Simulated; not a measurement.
# Quasi-harmonic thermodynamics of AlP (F-43m), part 2 of 4

Aim: the lattice, expansion, heat capacity and bulk modulus of AlP as it warms.

What experiment has found for this phase:
- heat capacity C_P per formula unit 42 J/mol/K and bulk modulus 86 GPa near room temperature (given in “High-Throughput Prediction of Finite-Temperature Properties using the Quasi-Harmonic Approximation”, 2016, arXiv:1603.06924)

DFT LDA, scalar-relativistic, plane waves, PAW (the session's first sound run).

So far. Step 2 (Probe on a coarse mesh): The start is under -0.79 GPa at this level and looks like an insulator or semiconductor on this mesh. Step 4 (Relaxing to small residual forces and stress): The residual pressure is -0.0010 GPa, small enough for phonons.

The database entry behind the starting cell differs from later determinations by our own check (0.1 to 0.3 % short, probably kX units), so it need not match the best structure at ambient conditions.

**5. The quasi-harmonic study, functional LDA, q-mesh 2×2×2**

Thermal expansion follows from how the free energy of the vibrations (and of the electrons in a metal) changes with strain, so the program makes strained cells, their phonons and a fit in one run.

The input, input.yaml:

```yaml
crystal:
  lattice:
    - [0.0, 2.7169780655, 2.7169780655]
    - [2.7169780655, 0.0, 2.7169780655]
    - [2.7169780655, 2.7169780655, 0.0]
  atoms:
    - { symbol: Al, position: [0.0, 0.0, 0.0] }
    - { symbol: P, position: [0.25, 0.25, 0.25] }
kpoints:
  mp_grid: { grid: [8, 8, 8] }
hamiltonian:
  xc: lda
scf:
  occupations: { method: fixed }
output:
  eigenvalues: true
phonons:
  method: dfpt
  qmesh: [2, 2, 2]
  temperatures: { t_max: 800.0, t_step: 50 }
  thermal_expansion: {}
```

Launch:

```bash
> dft run input.yaml --threads 4 --pin off --max-ram 16384MiB --backend cpu --events-out ev --progress --plain --runs-dir out
```

Numbers of over 12 decimals in the logs are rounded to 6 here.

Log:

```text
Warning: phonons: the dynamical matrix that this run interpolates holds no multipole term above the dipole-dipole one, and a site of this crystal is no centre of inversion, so its interpolated transverse optical and acoustic branches and sound speeds can stay off near Gamma, and the density of states and the thermodynamics with them. What a run solves at a wave vector of phonons.qpoints, Gamma apart, where the deck admits one, is free of this, and under fd what a larger phonons.supercell samples
[...]
Crystal: 2 atoms, lattice volume = 40.113 Å³
Basis set: ecut = 487.2 eV, 941 PW (Γ), exchange–correlation on 60×60×60 points (8 copies of the dense FFT grid, shifted against one another)
Bands: 8, of which v1, the nominal top of the filled ones, is band 4 counted from 1 (3 counted from 0)
Symmetry: 24 space group operations
[...]
k-points: 29 of 512 (time reversal used)
[...]
SCF iter   1: F=—  HF=-1240.044503 eV  |F-HF|=—  |Δ(HF+E_count)|=         —  Δρ=4.30e-3  dr2=7.31e-3  ethr=1.77e-3  ⟨swp⟩=5.3  Hψ=1706  notcnv=0  defer=51
[...]
SCF iter   7: F=-1240.042253 eV  HF=-1240.042253 eV  |F-HF|=2.96e-12  |Δ(HF+E_count)|=  1.50e-10  Δρ=9.66e-8  dr2=5.20e-12  ethr=1.00e-12  ⟨swp⟩=10.8  Hψ=1919  notcnv=0
SCF 1 converged in 7 iterations: F = -1240.042253 eV  dr2 = 5.20e-12
[...]
relax step   1: F+E_penalty+E_count = -1240.04225314 eV  Δ(F+E_penalty+E_count) = +0.000e0 eV  max|allowed force component| = 1.573e-16 eV/Å  Δτ_max = 0.0000 Å  (7 SCF iters, accepted)
SCF converged after 7 iterations
Free energy (F): -1240.042253 eV
[...]
Internal energy: -1240.042253 eV  (E = F + TS)
E sigma→0 (E₀):  -1240.042253 eV
Fermi energy:    5.004227 eV
[...]
--- Stress (GPa, compression-positive) ---
       -0.006007      -0.000000      -0.000000
       -0.000000      -0.006007       0.000000
        0.000000       0.000000      -0.006007
  P = ⅓ Tr σ = -0.0060 GPa (-0.060 kbar)
--- Band table (eV; the first three rows and the last of 29) ---
[...]
── thermal expansion: 3 new cells, 3 in all ──
thermal expansion: relaxation of cell 2
thermal expansion: relaxation of cell 3
── thermal expansion: 2 new cells, 5 in all ──
thermal expansion: relaxation of cell 4
thermal expansion: lower-state search of cell 4
thermal expansion: phonons of cell 4
thermal expansion: relaxation of cell 5
thermal expansion: phonons of cell 5
── thermal expansion: 5 new cells, 10 in all ──
thermal expansion: relaxation of cell 6
thermal expansion: relaxation of cell 7
thermal expansion: relaxation of cell 8
thermal expansion: relaxation of cell 9
thermal expansion: relaxation of cell 10
thermal expansion: phonons of cell 6
thermal expansion: phonons of cell 7
WARN: thermal expansion: narrow_supercell: the supercell is narrow for a crystal that has a band gap and may be polar, so the expansion can be far off: type phonons.supercell or phonons.qmesh [3, 3, 3] or more in a new run
--- Relaxed structure (1 steps of the walk, 1 accepted, 0 SCFs on fresh bases) ---
  F+E_penalty+E_count = -1240.04225314 eV   max|allowed force component| = 1.573e-16 eV/Å
  atoms:
    - { symbol: Al, position: [0.0, 0.0, 0.0] }
    - { symbol: P, position: [0.25, 0.25, 0.25] }
--- Thermal expansion: 10 cells in 3 rounds, 0 GPa ---
  no lower state was reached at cell 4
  without vibrations: a 3.84230, b 3.84230, c 3.84230 Å, V 40.1107 Å³, B 90.07 GPa
  at 0 K: a 3.84838, b 3.84838, c 3.84838 Å, V 40.3012 Å³, B 88.60 GPa
  zero-point expansion: a +0.158, b +0.158, c +0.158, V +0.475 %
      T/K        a/Å        b/Å        c/Å       V/Å³ | expansion of a, b, c, V (1e-6/K)   | that of V in the mean from 25 °C | C_P, C_V (J/mol K of the cell) | B_T, B_S (GPa)
     0.00    3.84838    3.84838    3.84838    40.3012 |    0.00    0.00    0.00    0.00 |    0.10 |     0.000     0.000 |    88.60    88.60
   100.00    3.84802    3.84802    3.84802    40.2899 |   -1.44   -1.44   -1.44   -4.31 |    1.56 |    17.067    17.063 |    88.34    88.36
   200.00    3.84787    3.84787    3.84787    40.2853 |    0.70    0.70    0.70    2.10 |    4.30 |    33.485    33.483 |    87.56    87.56
   298.15    3.84841    3.84841    3.84841    40.3023 |    2.02    2.02    2.02    6.05 |       - |    41.025    41.002 |    86.59    86.64
   350.00    3.84886    3.84886    3.84886    40.3163 |    2.42    2.42    2.42    7.27 |    6.69 |    43.181    43.142 |    86.06    86.14
   450.00    3.84990    3.84990    3.84990    40.3490 |    2.93    2.93    2.93    8.80 |    7.63 |    45.678    45.606 |    85.01    85.15
   550.00    3.85109    3.85109    3.85109    40.3866 |    3.25    3.25    3.25    9.75 |    8.30 |    47.059    46.952 |    83.96    84.15
   650.00    3.85239    3.85239    3.85239    40.4274 |    3.48    3.48    3.48   10.43 |    8.82 |    47.900    47.758 |    82.90    83.15
   750.00    3.85376    3.85376    3.85376    40.4707 |    3.65    3.65    3.65   10.95 |    9.24 |    48.455    48.276 |    81.85    82.16
   800.00    3.85448    3.85448    3.85448    40.4931 |    3.73    3.73    3.73   11.18 |    9.43 |    48.666    48.467 |    81.33    81.66
  the static fit leaves 0.000 meV an atom of the energies and, of the stresses, 0.000 GPa of each cell's largest along a strain (root mean squares over the cells), whose Pulay part it has at -0.008 GPa
  vibrations' free energy: its fit passes through its cells
  the electrons' free energy at temperature is not in it: every band gap is over 0.83 eV
  free energies summed between the sampled wave vectors
  estimated error of the fitted expansion in any direction: up to 0.015e-6/K, at 700 K, with few degrees of freedom (an estimate, not a bound: it was exceeded on models of known expansion)
  by sums over the sampled wave vectors an expansion of the volume parts by up to 3.86e-6/K
  by a static energy of one degree less an expansion of the volume parts by up to 0.00e-6/K
  band gaps on the cells' k-points are 1.360 to 1.479 eV
  narrow_supercell: the supercell is narrow for a crystal that has a band gap and may be polar, so the expansion can be far off: type phonons.supercell or phonons.qmesh [3, 3, 3] or more in a new run
```

Elapsed: 40 s, on 4 threads of Arm Neoverse V2, shared host; peak memory 0.53 GiB; 2.3 min of CPU time.

Numbers from this step:

- pressure: -0.006007 GPa
- gap on the k-mesh: 1.420 eV
- volume expansion coefficient at 298 K: 6.045 1e-6/K
- C_P at 298 K: 20.51 J/mol-atom/K
- entropy at 298 K: 21.50 J/mol-atom/K
- isothermal bulk modulus at 298 K: 86.59 GPa
- Grüneisen parameter at 298 K: 0.3099
- volume at 298 K: 20.15 Å³/atom
- principal linear expansion coefficients at 298 K: 2.015, 2.015, 2.015 1e-6/K

Strained cells of the study; zero-point energy where phonons were solved; the pressures are stresses at a fixed cutoff and can carry an offset from the finite basis. Expansion cells, by row:

| cell | \|a\| (Å) | \|b\| (Å) | \|c\| (Å) | V (Å³/atom) | E - E_lowest (meV/atom) | pressure, compression positive (GPa) | gap (eV) | zero-point energy (meV/atom) |
| --- | --- | --- | --- | --- | --- | --- | --- | --- |
| 1 | 3.842 | 3.842 | 3.842 | 20.06 | 0 | -0.014 | 1.42 | - |
| 2 | 3.873 | 3.873 | 3.873 | 20.54 | 3.184 | -2.063 | 1.465 | - |
| 3 | 3.812 | 3.812 | 3.812 | 19.58 | 3.258 | 2.247 | 1.372 | - |
| 4 | 3.843 | 3.843 | 3.843 | 20.06 | 0 | -0.027 | 1.42 | 56.39 |
| 5 | 3.862 | 3.862 | 3.862 | 20.36 | 1.283 | -1.332 | 1.448 | 55.6 |
| 6 | 3.852 | 3.852 | 3.852 | 20.2 | 0.291 | -0.646 | 1.433 | 56.02 |
| 7 | 3.869 | 3.869 | 3.869 | 20.48 | 2.485 | -1.832 | 1.46 | 55.28 |
| 8 | 3.804 | 3.804 | 3.804 | 19.47 | 5.087 | 2.837 | 1.36 | - |
| 9 | 3.823 | 3.823 | 3.823 | 19.76 | 1.241 | 1.362 | 1.391 | - |
| 10 | 3.883 | 3.883 | 3.883 | 20.7 | 5.513 | -2.676 | 1.479 | - |

Quasi-harmonic; a, b, c are the run's own cell vectors. Expansion, by row:

```
T (K)  a (Å)  b (Å)  c (Å)  alpha (deg)  beta (deg)  gamma (deg)  cell volume (Å³/cell)  alpha_a (1e-6/K)  alpha_b (1e-6/K)  alpha_c (1e-6/K)  alpha_V (1e-6/K)  C_P (J/mol-atom/K)  C_V (J/mol-atom/K)  S (J/mol-atom/K)  B_T (GPa)  B_S (GPa)  Grueneisen  extrapolation  fit error (1e-6/K)
    0  3.848  3.848  3.848           60          60           60                   40.3                 0                 0                 0                 0                   0                   0                 0       88.6       88.6           -              0                   0
   50  3.848  3.848  3.848           60          60           60                   40.3             -1.15             -1.15             -1.15             -3.45               3.261                3.26             1.394      88.55      88.56      -1.138              0                   0
  100  3.848  3.848  3.848           60          60           60                  40.29             -1.44             -1.44             -1.44             -4.31               8.533               8.531             5.292      88.34      88.36      -0.541              0                   0
  150  3.848  3.848  3.848           60          60           60                  40.28             -0.37             -0.37             -0.37              -1.1               13.28               13.28             9.684      87.99      87.99      -0.088              0                   0
  200  3.848  3.848  3.848           60          60           60                  40.29               0.7               0.7               0.7               2.1               16.74               16.74             14.01      87.56      87.56       0.133              0                   0
  250  3.848  3.848  3.848           60          60           60                  40.29              1.48              1.48              1.48              4.45               19.04               19.03             18.01      87.08       87.1       0.247              0                   0
298.1  3.848  3.848  3.848           60          60           60                   40.3              2.02              2.02              2.02              6.05               20.51                20.5              21.5      86.59      86.64        0.31              0                0.01
  300  3.848  3.848  3.848           60          60           60                   40.3              2.03              2.03              2.03               6.1               20.56               20.55             21.63      86.57      86.62       0.312              0                0.01
  350  3.849  3.849  3.849           60          60           60                  40.32              2.42              2.42              2.42              7.27               21.59               21.57             24.88      86.06      86.14       0.352              0                0.01
  400  3.849  3.849  3.849           60          60           60                  40.33              2.71              2.71              2.71              8.14               22.32               22.29             27.81      85.54      85.64       0.379              0                0.01
  450   3.85   3.85   3.85           60          60           60                  40.35              2.93              2.93              2.93               8.8               22.84                22.8             30.47      85.01      85.15       0.398              0                0.01
  500   3.85   3.85   3.85           60          60           60                  40.37              3.11              3.11              3.11              9.32               23.23               23.19              32.9      84.48      84.65       0.413              0                0.01
  550  3.851  3.851  3.851           60          60           60                  40.39              3.25              3.25              3.25              9.75               23.53               23.48             35.13      83.96      84.15       0.424              0                0.01
  600  3.852  3.852  3.852           60          60           60                  40.41              3.37              3.37              3.37             10.11               23.76                23.7             37.18      83.43      83.65       0.433              0                0.01
  650  3.852  3.852  3.852           60          60           60                  40.43              3.48              3.48              3.48             10.43               23.95               23.88             39.09       82.9      83.15       0.441              0                0.02
  700  3.853  3.853  3.853           60          60           60                  40.45              3.57              3.57              3.57              10.7                24.1               24.02             40.88      82.38      82.65       0.447              0                0.02
  750  3.854  3.854  3.854           60          60           60                  40.47              3.65              3.65              3.65             10.95               24.23               24.14             42.54      81.85      82.16       0.453              0                0.02
  800  3.854  3.854  3.854           60          60           60                  40.49              3.73              3.73              3.73             11.18               24.33               24.23             44.11      81.33      81.66       0.458              0                0.01
```

Expansion coefficient against temperature; values in 1e-6/K:

```csv
temperature (K),volume,principal 1
0,0,0
50,-3.45,-1.15
100,-4.31,-1.44
150,-1.1,-0.37
200,2.1,0.7
250,4.45,1.48
298,6.05,2.02
300,6.1,2.03
350,7.27,2.42
400,8.14,2.71
450,8.8,2.93
500,9.32,3.11
550,9.75,3.25
600,10.1,3.37
650,10.4,3.48
700,10.7,3.57
750,10.9,3.65
800,11.2,3.73
```

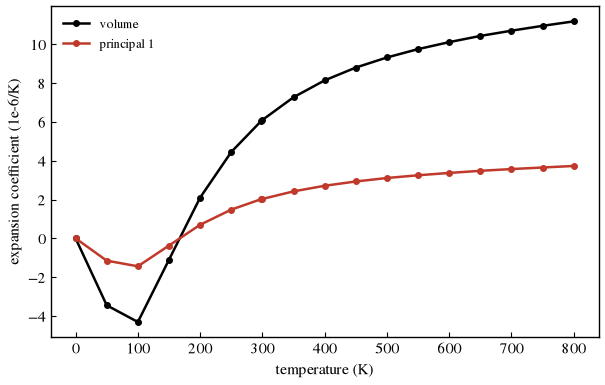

Expansion coefficient, plotted against temperature.

At 298 K the volume expansion is 6.05 × 10⁻⁶/K and B_T is 86.6 GPa. The log warns that this q-mesh is too narrow, so the figure can be far off. The program raised the cutoff to 487.2 eV by itself: with no cutoff typed, the study takes about 1.16 times the default for its relaxations and scales it with the volume for the phonons.

[end of part 2 of 4]

[Logs are printed without paths, hosts, clocks, repeated set-up lines and the standing remarks that a program may print on its own settings, such as how far it seeks lower states.]

[Hosts, paths, dates, database ids (printed as entryN), source tags and the programs' standing remarks are cut or masked in the printed files.]

[A step with changed settings may run another functional than the one named; its input shows which.]
